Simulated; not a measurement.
# CaMgNi4: structure and electronic properties

This session takes CaMgNi4 and sets out to find the equilibrium cell and see how the gap depends on the functional.

Program: an electronic-structure code. Level of theory: DFT PBE, scalar-relativistic, plane waves, PAW. These are calculated values, not measurements.

## (1) Starting point

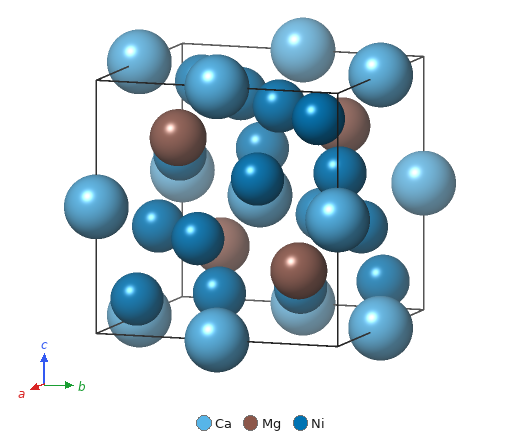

The starting structure, seen slightly off an axis (calcium blue, magnesium brown, nickel blue). The cell drawn here is the conventional one.

Structure file:

```xyz
6
Lattice="0.0000 3.4721 3.4721 3.4721 0.0000 3.4721 3.4721 3.4721 0.0000" Properties=species:S:1:pos:R:3 pbc="T T T"
Ca    3.4721    3.4721    3.4721
Mg    5.2081    5.2081    5.2081
Ni    0.8615    0.8615    0.8615
Ni    0.8615    2.6106    2.6106
Ni    2.6106    0.8615    2.6106
Ni    2.6106    2.6106    0.8615
```

Source of the structure: the Materials Project (structure only).

## (2) Probe: one point at the start

input.yaml

```yaml
crystal:
  lattice:
    - [0.0, 3.4720669199, 3.4720669199]
    - [3.4720669199, 0.0, 3.4720669199]
    - [3.4720669199, 3.4720669199, 0.0]
  atoms:
    - { symbol: Ca, position: [0.5, 0.5, 0.5] }
    - { symbol: Mg, position: [0.75, 0.75, 0.75] }
    - { symbol: Ni, position: [0.12405621, 0.12405621, 0.12405621], spin: -2.0 }
    - { symbol: Ni, position: [0.62783138, 0.12405621, 0.12405621], spin: -2.0 }
    - { symbol: Ni, position: [0.12405621, 0.62783138, 0.12405621], spin: -2.0 }
    - { symbol: Ni, position: [0.12405621, 0.12405621, 0.62783138], spin: -2.0 }
basis:
  ecutwfc: 420
kpoints:
  mp_grid: { grid: [4, 4, 4] }
hamiltonian:
  xc: pbe
scf:
  occupations: { method: gaussian, width: 0.1 }
  lower_state_search: "off"
output:
  forces: true
  stress: true
  eigenvalues: true
  populations: true
magnetization:
  spin_polarized: true
```

The run is started by

```bash
dft run input.yaml --threads 2 --pin off --max-ram 5120MiB --backend cpu --events-out ev --progress --plain --runs-dir out
```

The program printed (excerpt; [...] marks lines left out):

```text
Warning: RAYON_NUM_THREADS=2 ignored (pool sized by the plan → 2); use --threads N
[...]
Pseudopotentials: kind: paw
Pseudopotential: Ca, paw, valence charge 10, recommended cutoff 420 eV (normal), Ca.paw
Pseudopotential: Mg, paw, valence charge 10, recommended cutoff 420 eV (normal), Mg.paw
Pseudopotential: Ni, paw, valence charge 18, recommended cutoff 420 eV (normal), Ni.paw
Functional definition: PBE
[...]
Crystal: 6 atoms, lattice volume = 83.713 Å³
Basis set: ecut = 420 eV, 1639 PW (Γ), exchange–correlation on 72×72×72 points (8 copies of the dense FFT grid, shifted against one another)
Bands: 60, of which v1, the nominal top of the filled ones, is band 46 counted from 1 (45 counted from 0)
Symmetry: 24 space group operations
Space group: F-43m (ITA 216), of the structure as read, at distance tolerance 4.4e-5 Å
[...]
WARN: the starting moments were not kept: the SCF closed with an absolute magnetisation of 3.4e-4 μB, where they sum to 8 μB in size (4 sites). That is at most 0.1 of that sum. Measured as dr2_m measures the in/out step, that magnetisation stands 7.6e-8 eV from none, at or under the [...]
--- Forces (eV/Å), atoms counted from 1 ---
  atom   1  Ca    -0.00000000     0.00000000    -0.00000000
  atom   2  Mg     0.00000000    -0.00000000     0.00000000
  atom   3  Ni     0.03609650     0.03609650     0.03609650
  atom   4  Ni     0.03609650    -0.03609650    -0.03609650
  atom   5  Ni    -0.03609650     0.03609650    -0.03609650
  atom   6  Ni    -0.03609650    -0.03609650     0.03609650
[...]
--- Stress (GPa, compression-positive) ---
        3.450425       0.000000       0.000000
       -0.000000       3.450425      -0.000000
        0.000000      -0.000000       3.450425
  P = ⅓ Tr σ = 3.4504 GPa (34.504 kbar)
--- Band table (eV; the first three rows and the last of 16) ---
[...]
--- Löwdin populations: 6 sites ---
  site symbol       q [e]    m [muB]
     0     Ca      8.7292    -0.0000
     1     Mg      9.0345    -0.0000
     2     Ni     18.1419    -0.0001
     3     Ni     18.1419    -0.0001
     4     Ni     18.1419    -0.0001
     5     Ni     18.1419    -0.0001
  spilling = 0.018137 (of n_electrons = 92.000000)
```

Run time: 16 s. Hardware: 2 threads of AMD EPYC (Zen 3), shared host; peak memory 0.42 GiB.

By site:

```tsv
atom	Löwdin electrons
Ca1	8.73
Mg2	9.03
Ni3	18.14
Ni4	18.14
Ni5	18.14
Ni6	18.14
```

The Löwdin counts miss 1.67 of the 92 electrons, which the atomic orbitals do not span, so they are no charges.

From the probe: pressure 3.5 GPa, largest force 0.06 eV/Å, gap on this mesh none (metal). The gap decides the next run's mesh: 10×10×10 points.

(Continued in part 2 of 4.)
